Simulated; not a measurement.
# C₂H₆OSn: one molecule under many settings

How do the results and run time of C₂H₆OSn respond when the settings are drawn wide?

Computed with an electronic-structure code, Gaussian basis. Level: the settings change from run to run.

## (1) The relaxed structure

The geometry comes from an earlier relaxation with PBE0-D4 in a triple-zeta def2 set; it is a stationary point, not always the lowest conformer. Sn takes a core potential in def2 sets; no spin-orbit term is included.

SMILES `C[O][Sn][CH3]`, 10 atoms, charge 0, spin multiplicity 1.

Atoms are counted from 1 here; the program's logs count them from 0.

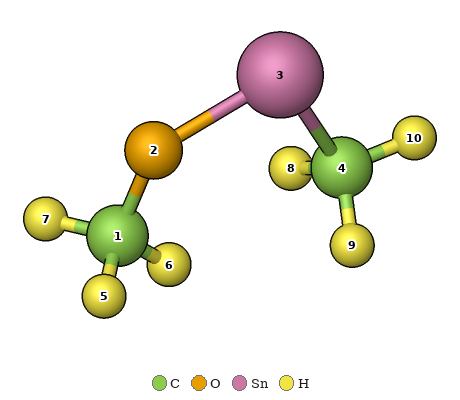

The geometry (carbon green, oxygen amber, tin pink, hydrogen yellow); atoms are numbered from 1 in the order of the file.

Geometry (Å):

```xyz
10
C2H6OSn
C    -0.4156    0.7984   -1.3621
O     0.9605    0.7509   -1.1189
Sn    1.9533   -0.0902    0.3729
C     0.2252   -0.8877    1.4667
H    -0.7484    1.8413   -1.4284
H    -1.0121    0.3037   -0.5854
H    -0.6450    0.3165   -2.3203
H    -0.3441   -1.5850    0.8445
H    -0.4506   -0.0828    1.7718
H     0.5599   -1.4163    2.3622
```

## (2) B97M-V/def2-SVP

Options: atoms shaken by 0.15 Å, a grid of angular degree 23, high accuracy.

in.yaml

```yaml
crystal:
  periodic: [false, false, false]
  atoms:
    - {symbol: C, position_ang: [-0.472348, 0.787490, -1.592350]}
    - {symbol: O, position_ang: [1.045057, 0.697377, -1.372364]}
    - {symbol: Sn, position_ang: [1.794396, 0.095449, 0.319285]}
    - {symbol: C, position_ang: [0.255772, -1.041237, 1.375004]}
    - {symbol: H, position_ang: [-0.967142, 1.813729, -1.626212]}
    - {symbol: H, position_ang: [-1.032148, 0.331585, -0.816054]}
    - {symbol: H, position_ang: [-0.676449, 0.609444, -2.527173]}
    - {symbol: H, position_ang: [-0.514807, -1.542804, 0.917033]}
    - {symbol: H, position_ang: [-0.470010, -0.223026, 1.675344]}
    - {symbol: H, position_ang: [0.986044, -1.240221, 2.185273]}
basis:
  gaussian: {orbitals: def2-SVP, final_grid: {core_spheres: 8, valence_spheres: 7, degree: 23}}
hamiltonian: {xc: {name: B97M-V}}
accuracy: high
output: {forces: true}
```

Launch:

```
dft run in.yaml --threads 2 --pin off --events-out ev --progress --plain --max-ram 22528MiB --backend cpu
```

Log, shortened:

```text
Functional definition: B97M-V
  name "B97M-V"
  cite "Mardirossian & Head-Gordon, J. Chem. Phys. 142, 074111 (2015) doi:10.1063/1.4907719"
  cite "Becke, J. Chem. Phys. 107, 8554 (1997) doi:10.1063/1.475007"
  cite "Vydrov & Van Voorhis, J. Chem. Phys. 133, 244103 (2010) doi:10.1063/1.3521275"
  # Of w^i u^j: cxij and so on, Table III.
[...]
  gx(w, u) = cx00 + cx01*u + cx02*u^2 + (cx10 + cx11*u)*w
  gss(w, u) = css00 + css02*u^2 + css10*w + (css32*w^3 + css42*w^4)*u^2
  gos(w, u) = cos00 + cos01*u + cos03*u^3 + cos10*w + cos32*w^3*u^2
[...]
      + integral(e_c_pw_mod_opposite_spin*gos(b97_w_opposite, b97_u_opposite)) + vv10(b, c)
2429 factors; integrals over basis functions are off by at most 3.8e-9 eV
[...]
mean field -10044.19456774 eV, -369.1173421650 hartree, gradient 8.7e-8 eV, S^2 0.000000; 0 other end points of the search recorded, 0 dependent functions left out
[...]
reference -10044.19457224 eV, -369.1173423303 hartree; 24, 24 occupied and 74, 74 virtual orbitals, 2429 factors
Total energy: -10044.19457224 eV, -369.1173423303 hartree
Atom 0 at    -0.472348     0.787490    -1.592350 Å, force     3.413610     3.336986     4.437750 eV/Å
Atom 1 at     1.045057     0.697377    -1.372364 Å, force    -4.186334     1.155623    -1.475882 eV/Å
Atom 2 at     1.794396     0.095449     0.319285 Å, force     1.315340    -0.195156     0.658735 eV/Å
Atom 3 at     0.255772    -1.041237     1.375004 Å, force     1.068739     4.009169     0.933593 eV/Å
Atom 4 at    -0.967142     1.813729    -1.626212 Å, force     1.498919    -0.062758     0.817298 eV/Å
Atom 5 at    -1.032148     0.331585    -0.816054 Å, force    -0.549804    -1.358672     0.542466 eV/Å
Atom 6 at    -0.676449     0.609444    -2.527173 Å, force    -1.050580    -2.660708    -5.549440 eV/Å
Atom 7 at    -0.514807    -1.542804     0.917033 Å, force    -1.188087    -3.142402    -1.034156 eV/Å
Atom 8 at    -0.470010    -0.223026     1.675344 Å, force     1.105309     0.059353     0.597354 eV/Å
Atom 9 at     0.986044    -1.240221     2.185273 Å, force    -1.427111    -1.141434     0.072280 eV/Å
Dipole moment:    -0.303429    -0.031175     0.168545 e Å
```

It took 17 s on 2 threads of AMD EPYC 7R13, shared host; peak memory 0.33 GiB.

Largest force 6.518 eV/Å, dipole 1.67 D.

## (3) B3LYP5/def2-mTZVP

Options: coordinates scaled by 1.05.

in.yaml

```yaml
crystal:
  periodic: [false, false, false]
  atoms:
    - {symbol: C, position_ang: [-0.436359, 0.838337, -1.430197]}
    - {symbol: O, position_ang: [1.008568, 0.788450, -1.174861]}
    - {symbol: Sn, position_ang: [2.051011, -0.094682, 0.391522]}
    - {symbol: C, position_ang: [0.236464, -0.932090, 1.540077]}
    - {symbol: H, position_ang: [-0.785822, 1.933395, -1.499873]}
    - {symbol: H, position_ang: [-1.062755, 0.318851, -0.614708]}
    - {symbol: H, position_ang: [-0.677276, 0.332339, -2.436296]}
    - {symbol: H, position_ang: [-0.361254, -1.664244, 0.886724]}
    - {symbol: H, position_ang: [-0.473091, -0.086975, 1.860343]}
    - {symbol: H, position_ang: [0.587872, -1.487140, 2.480314]}
basis:
  gaussian: {orbitals: def2-mTZVP}
hamiltonian: {xc: {name: B3LYP5}}
output: {forces: true}
```

The command is unchanged.

Log, shortened:

```text
Functional definition: B3LYP5
  name "B3LYP5"
  cite "Stephens, Devlin, Chabalowski & Frisch, J. Phys. Chem. 98, 11623 (1994) doi:10.1021/j100096a001"
  cite "Becke, Phys. Rev. A 38, 3098 (1988) doi:10.1103/PhysRevA.38.3098"
  cite "Lee, Yang & Parr, Phys. Rev. B 37, 785 (1988) doi:10.1103/PhysRevB.37.785"
  cite "Vosko, Wilk & Nusair, Can. J. Phys. 58, 1200 (1980) doi:10.1139/p80-159"
[...]
1211 factors; integrals over basis functions are off by at most 1.1e-3 eV
[...]
mean field -10048.81061388 eV, -369.2869787318 hartree, gradient 2.7e-5 eV, S^2 0.000000; 0 other end points of the search recorded, 0 dependent functions left out
[...]
reference -10048.81089755 eV, -369.2869891565 hartree; 24, 24 occupied and 92, 92 virtual orbitals, 1211 factors
Total energy: -10048.81089755 eV, -369.2869891565 hartree
Atom 0 at    -0.436359     0.838337    -1.430197 Å, force    -0.177057    -0.014828     0.004982 eV/Å
Atom 1 at     1.008568     0.788450    -1.174861 Å, force    -1.209800    -0.271818     0.298420 eV/Å
Atom 2 at     2.051011    -0.094682     0.391522 Å, force    -1.158835     0.143544    -0.374045 eV/Å
Atom 3 at     0.236464    -0.932090     1.540077 Å, force    -0.626715    -0.299813     0.414834 eV/Å
Atom 4 at    -0.785822     1.933395    -1.499873 Å, force     0.582593    -1.503334     0.116512 eV/Å
Atom 5 at    -1.062755     0.318851    -0.614708 Å, force     0.944615     0.717717    -1.118630 eV/Å
Atom 6 at    -0.677276     0.332339    -2.436296 Å, force     0.432991     0.686713     1.396808 eV/Å
Atom 7 at    -0.361254    -1.664244     0.886724 Å, force     0.794997     0.983551     0.928467 eV/Å
Atom 8 at    -0.473091    -0.086975     1.860343 Å, force     0.947814    -1.180324    -0.408183 eV/Å
Atom 9 at     0.587872    -1.487140     2.480314 Å, force    -0.530603     0.738592    -1.259164 eV/Å
Dipole moment:     0.034157    -0.151850     0.251695 e Å
```

Wall time 3 s (2 threads of AMD EPYC 7R13, shared host); peak memory 0.29 GiB.

Largest force 1.631 eV/Å, dipole 1.42 D.

## (4) BHLYP/def2-TZVPP

Set apart from the defaults: D3(BJ) dispersion.

in.yaml

```yaml
crystal:
  periodic: [false, false, false]
  atoms:
    - {symbol: C, position_ang: [-0.415580, 0.798416, -1.362092]}
    - {symbol: O, position_ang: [0.960541, 0.750905, -1.118915]}
    - {symbol: Sn, position_ang: [1.953344, -0.090173, 0.372878]}
    - {symbol: C, position_ang: [0.225203, -0.887705, 1.466740]}
    - {symbol: H, position_ang: [-0.748402, 1.841328, -1.428450]}
    - {symbol: H, position_ang: [-1.012147, 0.303667, -0.585436]}
    - {symbol: H, position_ang: [-0.645024, 0.316513, -2.320282]}
    - {symbol: H, position_ang: [-0.344051, -1.584995, 0.844499]}
    - {symbol: H, position_ang: [-0.450562, -0.082834, 1.771756]}
    - {symbol: H, position_ang: [0.559878, -1.416324, 2.362204]}
basis:
  gaussian: {orbitals: def2-TZVPP}
hamiltonian: {xc: {name: BHLYP}, dispersion: d3bj}
output: {forces: true}
```

The command is unchanged.

Log, shortened:

```text
Functional definition: BHLYP
  name "BHLYP"
  cite "Becke, J. Chem. Phys. 98, 1372 (1993) doi:10.1063/1.464304"
  cite "Becke, Phys. Rev. A 38, 3098 (1988) doi:10.1103/PhysRevA.38.3098"
  cite "Lee, Yang & Parr, Phys. Rev. B 37, 785 (1988) doi:10.1103/PhysRevB.37.785"
[...]
1457 factors; their error is unknown
[...]
mean field -10047.88731696 eV, -369.2530481957 hartree, gradient 1.8e-5 eV, S^2 0.000000; 0 other end points of the search recorded, 0 dependent functions left out
[...]
reference -10047.88750433 eV, -369.2530550812 hartree; 24, 24 occupied and 203, 203 virtual orbitals, 1457 factors
Total energy: -10048.18674912 eV, -369.2640521247 hartree
Atom 0 at    -0.415580     0.798416    -1.362092 Å, force    -0.142060     0.055810    -0.106292 eV/Å
Atom 1 at     0.960541     0.750905    -1.118915 Å, force    -0.184280    -0.133756     0.196048 eV/Å
Atom 2 at     1.953344    -0.090173     0.372878 Å, force    -0.104480     0.084186    -0.150082 eV/Å
Atom 3 at     0.225203    -0.887705     1.466740 Å, force    -0.214215    -0.097618     0.133989 eV/Å
Atom 4 at    -0.748402     1.841328    -1.428450 Å, force     0.103666    -0.324982     0.029959 eV/Å
Atom 5 at    -1.012147     0.303667    -0.585436 Å, force     0.220425     0.156675    -0.243056 eV/Å
Atom 6 at    -0.645024     0.316513    -2.320282 Å, force     0.072763     0.141611     0.302546 eV/Å
Atom 7 at    -0.344051    -1.584995     0.844499 Å, force     0.158458     0.199538     0.177838 eV/Å
Atom 8 at    -0.450562    -0.082834     1.771756 Å, force     0.188792    -0.229928    -0.088088 eV/Å
Atom 9 at     0.559878    -1.416324     2.362204 Å, force    -0.099070     0.148464    -0.252861 eV/Å
Dipole moment:    -0.061340    -0.164616     0.261056 e Å
```

Wall time 6 s (2 threads of AMD EPYC 7R13, shared host); peak memory 0.65 GiB.

Largest force 0.364 eV/Å, dipole 1.51 D.

## (5) PBE0/def2-SVPD

This run has density fitting with def2-universal-jkfit, D3(BJ) dispersion, relativity set to none.

Changes to in.yaml since step 4:

```diff
@@ -14,4 +14,4 @@
 basis:
-  gaussian: {orbitals: def2-TZVPP}
-hamiltonian: {xc: {name: BHLYP}, dispersion: d3bj}
+  gaussian: {orbitals: def2-SVPD, fitting: {mean_field: def2-universal-jkfit}}
+hamiltonian: {xc: {name: PBE0}, dispersion: d3bj, pseudopotentials: {relativity: none}}
 output: {forces: true}
```

The command is unchanged.

Log, shortened:

```text
Functional definition: PBE0
  name "PBE0"
  cite "Adamo & Barone, J. Chem. Phys. 110, 6158 (1999) doi:10.1063/1.478522"
  cite "Perdew, Burke & Ernzerhof, Phys. Rev. Lett. 77, 3865 (1996) doi:10.1103/PhysRevLett.77.3865"
  parent pbe
[...]
553 factors; integrals over basis functions are off by at most 2.4e-1 eV
[...]
mean field -10042.61996942 eV, -369.0594767439 hartree, gradient 6.2e-5 eV, S^2 0.000000; 0 other end points of the search recorded, 0 dependent functions left out
[...]
reference -10042.62000332 eV, -369.0594779898 hartree; 24, 24 occupied and 119, 119 virtual orbitals, 553 factors
Total energy: -10042.79858321 eV, -369.0660406797 hartree
Atom 0 at    -0.415580     0.798416    -1.362092 Å, force     0.297272     0.012184     0.015966 eV/Å
Atom 1 at     0.960541     0.750905    -1.118915 Å, force    -0.421996     0.238776    -0.441488 eV/Å
Atom 2 at     1.953344    -0.090173     0.372878 Å, force     0.519081    -0.203925     0.395208 eV/Å
Atom 3 at     0.225203    -0.887705     1.466740 Å, force     0.120082     0.046599    -0.061105 eV/Å
Atom 4 at    -0.748402     1.841328    -1.428450 Å, force    -0.076360     0.213726    -0.008104 eV/Å
Atom 5 at    -1.012147     0.303667    -0.585436 Å, force    -0.108712    -0.104760     0.166180 eV/Å
Atom 6 at    -0.645024     0.316513    -2.320282 Å, force    -0.053637    -0.103957    -0.194238 eV/Å
Atom 7 at    -0.344051    -1.584995     0.844499 Å, force    -0.153901    -0.162088    -0.143696 eV/Å
Atom 8 at    -0.450562    -0.082834     1.771756 Å, force    -0.178653     0.184231     0.069408 eV/Å
Atom 9 at     0.559878    -1.416324     2.362204 Å, force     0.056825    -0.120784     0.201868 eV/Å
Dipole moment:    -0.098066    -0.160743     0.250176 e Å
```

Wall time 2.6 s (2 threads of AMD EPYC 7R13, shared host); peak memory 0.25 GiB.

Largest force 0.684 eV/Å, dipole 1.50 D.

## (6) B2GP-PLYP/def2-TZVPP

This run has multiplicity 3.

Changes to in.yaml since step 5:

```diff
@@ -14,4 +14,5 @@
 basis:
-  gaussian: {orbitals: def2-SVPD, fitting: {mean_field: def2-universal-jkfit}}
-hamiltonian: {xc: {name: PBE0}, dispersion: d3bj, pseudopotentials: {relativity: none}}
+  gaussian: {orbitals: def2-TZVPP}
+magnetization: {spin_polarized: true, initial_magnetization: 2}
+hamiltonian: {xc: {name: B2GP-PLYP}}
 output: {forces: true}
```

Same command.

Log, shortened:

```text
Functional definition: B2GP-PLYP
  name "B2GP-PLYP"
  cite "Karton, Tarnopolsky, Lamère, Schatz & Martin, J. Phys. Chem. A 112, 12868 (2008) doi:10.1021/jp801805p"
  cite "Becke, Phys. Rev. A 38, 3098 (1988) doi:10.1103/PhysRevA.38.3098"
  cite "Lee, Yang & Parr, Phys. Rev. B 37, 785 (1988) doi:10.1103/PhysRevB.37.785"
[...]
1511 factors; integrals over basis functions are off by at most 1.1e-3 eV
[...]
mean field -10028.63851071 eV, -368.5456676132 hartree, gradient 8.3e-6 eV, S^2 2.015466; 0 other end points of the search recorded, 0 dependent functions left out
7 core orbitals not correlated: weight in the atoms' cores, before any rotation towards them, 1.000 or more for the frozen orbitals, at most 0.000 for the correlated occupied ones
reference -10028.63863973 eV, -368.5456723546 hartree; 18, 16 occupied and 202, 204 virtual orbitals, 1511 factors
[...]
Atom 0 at    -0.415580     0.798416    -1.362092 Å, force    -0.200778    -0.002995    -0.026680 eV/Å
Atom 1 at     0.960541     0.750905    -1.118915 Å, force     0.524685     0.258550    -0.352644 eV/Å
Atom 2 at     1.953344    -0.090173     0.372878 Å, force    -0.595984     0.061252    -0.174841 eV/Å
Atom 3 at     0.225203    -0.887705     1.466740 Å, force    -0.981853    -0.729176     1.078772 eV/Å
Atom 4 at    -0.748402     1.841328    -1.428450 Å, force     0.037546    -0.160240     0.061255 eV/Å
Atom 5 at    -1.012147     0.303667    -0.585436 Å, force     0.035597     0.082773    -0.133636 eV/Å
Atom 6 at    -0.645024     0.316513    -2.320282 Å, force     0.022951     0.027422     0.168930 eV/Å
Atom 7 at    -0.344051    -1.584995     0.844499 Å, force     0.507871     0.196687    -0.151610 eV/Å
Atom 8 at    -0.450562    -0.082834     1.771756 Å, force     0.513562     0.098039    -0.211623 eV/Å
Atom 9 at     0.559878    -1.416324     2.362204 Å, force     0.136402     0.167690    -0.257923 eV/Å
Dipole moment:    -0.151793    -0.256782     0.401207 e Å
```

Run time: 38 s. Hardware: 2 threads of AMD EPYC 7R13, shared host; peak memory 1.2 GiB.

Largest force 1.631 eV/Å, dipole 2.40 D, ⟨S²⟩ 2.015.

[end of part 1 of 2]
